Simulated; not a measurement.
# AlNH₃ (doublet): one geometry, many settings at a displaced geometry (v1)

What do other methods and options give for AlNH₃ (doublet) at this geometry, and how long do they take?

Method: the settings change from run to run; program: unnamed code, Gaussian basis.

24 further runs of the same task are left out: 3 for a known fault of the program, 11 that didn't finish, 10 set aside as unsound or not needed.

## Step 1: The system

The geometry is a PBE0/def2-TZVP stationary point (not a proven minimum) with its atoms shifted at random (size 0.040 Å).

5 atoms, charge 0, spin multiplicity 2.

Atoms are counted from 1 here; the program's logs count them from 0.

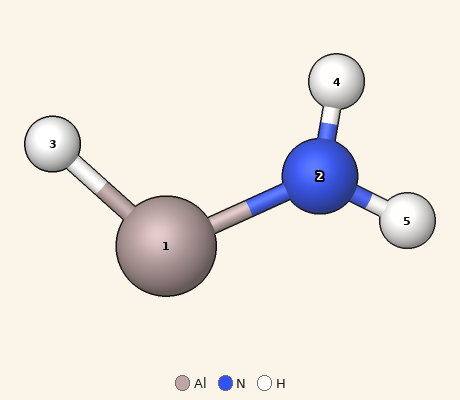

The geometry (aluminium light grey, nitrogen blue, hydrogen white); atoms are numbered from 1 in the order of the file.

## Step 2: BCCD on UHF/STO-3G

in.yaml

```yaml
crystal:
  periodic: [false, false, false]
  atoms:
    - {symbol: Al, position_ang: [0.002705, -0.099331, 0.655816]}
    - {symbol: N, position_ang: [0.001872, 0.076063, -1.118829]}
    - {symbol: H, position_ang: [0.049836, 1.304316, 1.452041]}
    - {symbol: H, position_ang: [-0.052941, 0.962109, -1.608235]}
    - {symbol: H, position_ang: [-0.095325, -0.664444, -1.851673]}
basis:
  gaussian: {orbitals: STO-3G}
magnetization: {spin_polarized: true, initial_magnetization: 1}
correlation: {method: bccd, electrons: outside_noble_gas, diis_vectors: 4}
```

On the command line:

```
> dft run in.yaml --threads 1 --pin off --events-out ev --progress --plain --max-ram 2393MiB
```

Standard output:

```text
Functional definition: HF
  name "HF"
  cite "Fock, Z. Phys. 61, 126 (1930) doi:10.1007/BF01340294"
  parent pbe
  exchange = exact_x
  correlation = 0
198 factors; integrals over basis functions are off by at most 7.6e-5 eV
mean field evaluation 1: about -8010.3178 eV, gradient 1.4e1 eV
mean field evaluation 2: about -8010.3546 eV, gradient 1.4e1 eV
mean field evaluation 4: about -8012.1195 eV, gradient 1.6e0 eV
mean field evaluation 8: about -8012.1786 eV, gradient 3.5e-4 eV
mean field evaluation 16: about -8012.0843 eV, gradient 1.6e0 eV
mean field -8012.17769497 eV, -294.4420994409 hartree, gradient 1.6e-6 eV, S^2 0.756601; 0 other end points of the search recorded, 0 dependent functions left out
6 core orbitals not correlated: weight in the atoms' cores, before any rotation towards them, 1.000 or more for the frozen orbitals, at most 0.000 for the correlated occupied ones
reference -8012.17769497 eV, -294.4420994409 hartree; 6, 5 occupied and 5, 6 virtual orbitals, 198 factors
second order -1.81138761 eV of doubles, -0.00000000 eV of singles
cycle   1  -2.18940418 eV  change   -3.8e-1 eV  update   6.8e-2
cycle   2  -2.38517182 eV  change   -2.0e-1 eV  update   2.5e-2
cycle   3  -2.43470368 eV  change   -5.0e-2 eV  update   1.3e-2
cycle   4  -2.42792277 eV  change    6.8e-3 eV  update   4.3e-3
cycle   5  -2.42830567 eV  change   -3.8e-4 eV  update   1.3e-3
cycle   6  -2.42780283 eV  change    5.0e-4 eV  update   3.9e-4
cycle   7  -2.42786524 eV  change   -6.2e-5 eV  update   1.8e-4
cycle   8  -2.42791869 eV  change   -5.3e-5 eV  update   6.9e-5
cycle   9  -2.42799126 eV  change   -7.3e-5 eV  update   3.2e-5
cycle  10  -2.42797958 eV  change    1.2e-5 eV  update   1.1e-5
cycle  11  -2.42797548 eV  change    4.1e-6 eV  update   4.7e-6
Total energy: -8014.60567045 eV, -294.5313258940 hartree
```

It took 1.1 s on 1 thread of Intel Xeon at 2.50GHz, shared host.

From the report: ⟨S²⟩ of the determinant 0.757 (pure doublet: 0.75); correlation -2.4280 eV; largest double amplitude 0.05.

## Step 3: CCSD(T) on ROHF/cc-pVDZ

in.yaml: that of step 2 with these lines changed.

```diff
@@ -9,4 +9,6 @@
 basis:
-  gaussian: {orbitals: STO-3G}
-magnetization: {spin_polarized: true, initial_magnetization: 1}
-correlation: {method: bccd, electrons: outside_noble_gas, diis_vectors: 4}
+  gaussian: {orbitals: cc-pVDZ}
+magnetization: {spin_polarized: false, initial_magnetization: 1}
+correlation: {method: ccsd_t, electrons: outside_noble_gas}
+scf: {omitted_lower_state_checks: [cluster_reference]}
+output: {forces: true}
```

The command is unchanged.

Standard output:

```text
Functional definition: HF
  name "HF"
  cite "Fock, Z. Phys. 61, 126 (1930) doi:10.1007/BF01340294"
  parent pbe
  exchange = exact_x
  correlation = 0
these checks for a lower state are left out or cut short: cluster_reference
446 factors; integrals over basis functions are off by at most 1.4e-3 eV
mean field evaluation 1: about -8108.8981 eV, gradient 3.2e1 eV
mean field evaluation 2: about -8108.9307 eV, gradient 3.2e1 eV
mean field evaluation 4: about -8111.7901 eV, gradient 2.2e0 eV
mean field evaluation 8: about -8111.8523 eV, gradient 8.5e-2 eV
mean field -8111.85238546 eV, -298.1050767545 hartree, gradient 1.3e-6 eV, S^2 0.750000; 0 other end points of the search recorded, 0 dependent functions left out
6 core orbitals not correlated: weight in the atoms' cores, before any rotation towards them, 1.000 or more for the frozen orbitals, at most 0.000 for the correlated occupied ones
reference -8111.85238546 eV, -298.1050767545 hartree; 6, 5 occupied and 35, 36 virtual orbitals, 446 factors
second order -6.18617683 eV of doubles, -0.01371693 eV of singles
cycle   1  -6.55148629 eV  change   -3.5e-1 eV  update   6.9e-2
cycle   2  -6.76112549 eV  change   -2.1e-1 eV  update   2.5e-2
cycle   3  -6.82443850 eV  change   -6.3e-2 eV  update   1.6e-2
cycle   4  -6.82162100 eV  change    2.8e-3 eV  update   5.9e-3
cycle   5  -6.82088926 eV  change    7.3e-4 eV  update   2.3e-3
cycle   6  -6.82095317 eV  change   -6.4e-5 eV  update   8.0e-4
cycle   7  -6.82090357 eV  change    5.0e-5 eV  update   2.9e-4
cycle   8  -6.82100937 eV  change   -1.1e-4 eV  update   1.2e-4
cycle   9  -6.82102384 eV  change   -1.4e-5 eV  update   4.6e-5
cycle  10  -6.82102337 eV  change    4.6e-7 eV  update   1.6e-5
cycle  11  -6.82102834 eV  change   -5.0e-6 eV  update   6.3e-6
cycle  12  -6.82102641 eV  change    1.9e-6 eV  update   2.8e-6
cycle  13  -6.82102727 eV  change   -8.7e-7 eV  update   1.3e-6
perturbative correction -0.17258499 eV, -0.0063423815 hartree
the calculation of the forces begins
mean field evaluation 16: about -8111.8524 eV, gradient 1.3e-6 eV
Total energy: -8118.84599772 eV, -298.3620872647 hartree
Atom 0 at     0.002705    -0.099331     0.655816 Å, force     0.015497     0.051096     0.518311 eV/Å
Atom 1 at     0.001872     0.076063    -1.118829 Å, force    -0.190998    -1.000512    -1.386130 eV/Å
Atom 2 at     0.049836     1.304316     1.452041 Å, force     0.002370    -0.104711    -0.006590 eV/Å
Atom 3 at    -0.052941     0.962109    -1.608235 Å, force     0.025265     0.484160    -0.053278 eV/Å
Atom 4 at    -0.095325    -0.664444    -1.851673 Å, force     0.147865     0.569967     0.927686 eV/Å
Dipole moment:    -0.046367    -0.071982    -0.290158 e Å
Checks for a lower state left out: cluster_reference
```

Wall time 13 s (1 thread of Intel Xeon at 2.50GHz, shared host).

From the report: correlation -6.9936 eV; T1 0.021; largest double amplitude 0.04.

## Step 4: NEVPT2(5,8)/STO-3G

in.yaml: that of step 3 with these lines changed.

```diff
@@ -9,6 +9,4 @@
 basis:
-  gaussian: {orbitals: cc-pVDZ}
+  gaussian: {orbitals: STO-3G}
 magnetization: {spin_polarized: false, initial_magnetization: 1}
-correlation: {method: ccsd_t, electrons: outside_noble_gas}
-scf: {omitted_lower_state_checks: [cluster_reference]}
-output: {forces: true}
+correlation: {method: sc_nevpt2, electrons: all, active_space: {window: {electrons: 5, orbitals: 8}}}
```

Same command.

Standard output:

```text
Functional definition: HF
  name "HF"
  cite "Fock, Z. Phys. 61, 126 (1930) doi:10.1007/BF01340294"
  parent pbe
  exchange = exact_x
  correlation = 0
198 factors; integrals over basis functions are off by at most 7.6e-5 eV
mean field evaluation 1: about -8010.3713 eV, gradient 1.9e1 eV
mean field evaluation 2: about -8010.4076 eV, gradient 1.9e1 eV
mean field evaluation 4: about -8012.1104 eV, gradient 1.3e0 eV
mean field evaluation 8: about -8012.1447 eV, gradient 1.5e-5 eV
mean field -8012.14469811 eV, -294.4408868289 hartree, gradient 2.8e-6 eV, S^2 0.750000; 0 other end points of the search recorded, 0 dependent functions left out
reference -8012.14469811 eV, -294.4408868289 hartree; 12, 11 occupied and 5, 6 virtual orbitals, 198 factors
state -8013.23510644 eV, -294.4809585957 hartree
state -8013.23510644 eV, -294.4809585957 hartree; corrected -8014.29365560 eV, -294.5198595599 hartree
Total energy: -8014.29365560 eV, -294.5198595599 hartree
```

It took 8.1 s on 1 thread of Intel Xeon at 2.50GHz, shared host.

From the report: 1,568 determinants; active occupations 1.98, 1.98, 1.00, 0.02, 0.02, 0.00, 0.00, 0.00.

## Step 5: MP2 on ROHF/def2-SVP

in.yaml: that of step 4 with these lines changed.

```diff
@@ -9,4 +9,6 @@
 basis:
-  gaussian: {orbitals: STO-3G}
+  gaussian: {orbitals: def2-SVP}
 magnetization: {spin_polarized: false, initial_magnetization: 1}
-correlation: {method: sc_nevpt2, electrons: all, active_space: {window: {electrons: 5, orbitals: 8}}}
+correlation: {method: mp2, electrons: outside_noble_gas}
+accuracy: high
+output: {forces: true}
```

Launched as before.

Standard output:

```text
Functional definition: HF
  name "HF"
  cite "Fock, Z. Phys. 61, 126 (1930) doi:10.1007/BF01340294"
  parent pbe
  exchange = exact_x
  correlation = 0
983 factors; integrals over basis functions are off by at most 3.9e-9 eV
mean field evaluation 1: about -8105.6999 eV, gradient 3.2e1 eV
mean field evaluation 2: about -8105.7027 eV, gradient 3.2e1 eV
mean field evaluation 4: about -8108.5107 eV, gradient 2.2e0 eV
mean field evaluation 8: about -8108.5593 eV, gradient 9.1e-5 eV
mean field -8108.55927617 eV, -297.9840572204 hartree, gradient 1.7e-8 eV, S^2 0.750000; 0 other end points of the search recorded, 0 dependent functions left out
mean field evaluation 16: about -8107.5806 eV, gradient 1.4e1 eV
6 core orbitals not correlated: weight in the atoms' cores, before any rotation towards them, 1.000 or more for the frozen orbitals, at most 0.000 for the correlated occupied ones
reference -8108.55927617 eV, -297.9840572204 hartree; 6, 5 occupied and 35, 36 virtual orbitals, 983 factors
second order -6.14225608 eV of doubles, -0.01271475 eV of singles
the calculation of the forces begins
Total energy: -8114.71424700 eV, -298.2102482264 hartree
Atom 0 at     0.002705    -0.099331     0.655816 Å, force     0.031261     0.330984     0.040749 eV/Å
Atom 1 at     0.001872     0.076063    -1.118829 Å, force    -0.255709    -1.043860    -1.153228 eV/Å
Atom 2 at     0.049836     1.304316     1.452041 Å, force    -0.006761    -0.303717    -0.103232 eV/Å
Atom 3 at    -0.052941     0.962109    -1.608235 Å, force     0.051607     0.284140     0.101387 eV/Å
Atom 4 at    -0.095325    -0.664444    -1.851673 Å, force     0.179603     0.732454     1.114323 eV/Å
Dipole moment:    -0.050931    -0.107760    -0.275660 e Å
```

Run time: 8.6 s. Hardware: 1 thread of Intel Xeon at 2.50GHz, shared host.

## Step 6: CCSD on UHF/STO-3G

in.yaml: that of step 5 with these lines changed.

```diff
@@ -9,6 +9,4 @@
 basis:
-  gaussian: {orbitals: def2-SVP}
-magnetization: {spin_polarized: false, initial_magnetization: 1}
-correlation: {method: mp2, electrons: outside_noble_gas}
-accuracy: high
-output: {forces: true}
+  gaussian: {orbitals: STO-3G}
+magnetization: {spin_polarized: true, initial_magnetization: 1}
+correlation: {method: ccsd, electrons: all}
```

Same command.

Standard output:

```text
Functional definition: HF
  name "HF"
  cite "Fock, Z. Phys. 61, 126 (1930) doi:10.1007/BF01340294"
  parent pbe
  exchange = exact_x
  correlation = 0
198 factors; integrals over basis functions are off by at most 7.6e-5 eV
mean field evaluation 1: about -8010.3178 eV, gradient 1.4e1 eV
mean field evaluation 2: about -8010.3546 eV, gradient 1.4e1 eV
mean field evaluation 4: about -8012.1195 eV, gradient 1.6e0 eV
mean field evaluation 8: about -8012.1786 eV, gradient 3.5e-4 eV
mean field evaluation 16: about -8012.0843 eV, gradient 1.6e0 eV
mean field -8012.17769497 eV, -294.4420994409 hartree, gradient 1.6e-6 eV, S^2 0.756601; 0 other end points of the search recorded, 0 dependent functions left out
reference -8012.17769497 eV, -294.4420994409 hartree; 12, 11 occupied and 5, 6 virtual orbitals, 198 factors
second order -2.00366203 eV of doubles, -0.00000000 eV of singles
cycle   1  -2.36420457 eV  change   -3.6e-1 eV  update   6.8e-2
cycle   2  -2.57805354 eV  change   -2.1e-1 eV  update   2.6e-2
cycle   3  -2.63050419 eV  change   -5.2e-2 eV  update   1.2e-2
cycle   4  -2.62681264 eV  change    3.7e-3 eV  update   4.1e-3
cycle   5  -2.62742165 eV  change   -6.1e-4 eV  update   1.3e-3
cycle   6  -2.62724610 eV  change    1.8e-4 eV  update   4.0e-4
cycle   7  -2.62730867 eV  change   -6.3e-5 eV  update   1.7e-4
cycle   8  -2.62740234 eV  change   -9.4e-5 eV  update   5.8e-5
cycle   9  -2.62739441 eV  change    7.9e-6 eV  update   2.0e-5
Total energy: -8014.80508938 eV, -294.5386544046 hartree
```

Run time: 1.2 s. Hardware: 1 thread of Intel Xeon at 2.50GHz, shared host.

From the report: ⟨S²⟩ of the determinant 0.757 (pure doublet: 0.75); correlation -2.6274 eV; T1 0.013; largest double amplitude 0.05.

(Continued in part 2 of 2.)
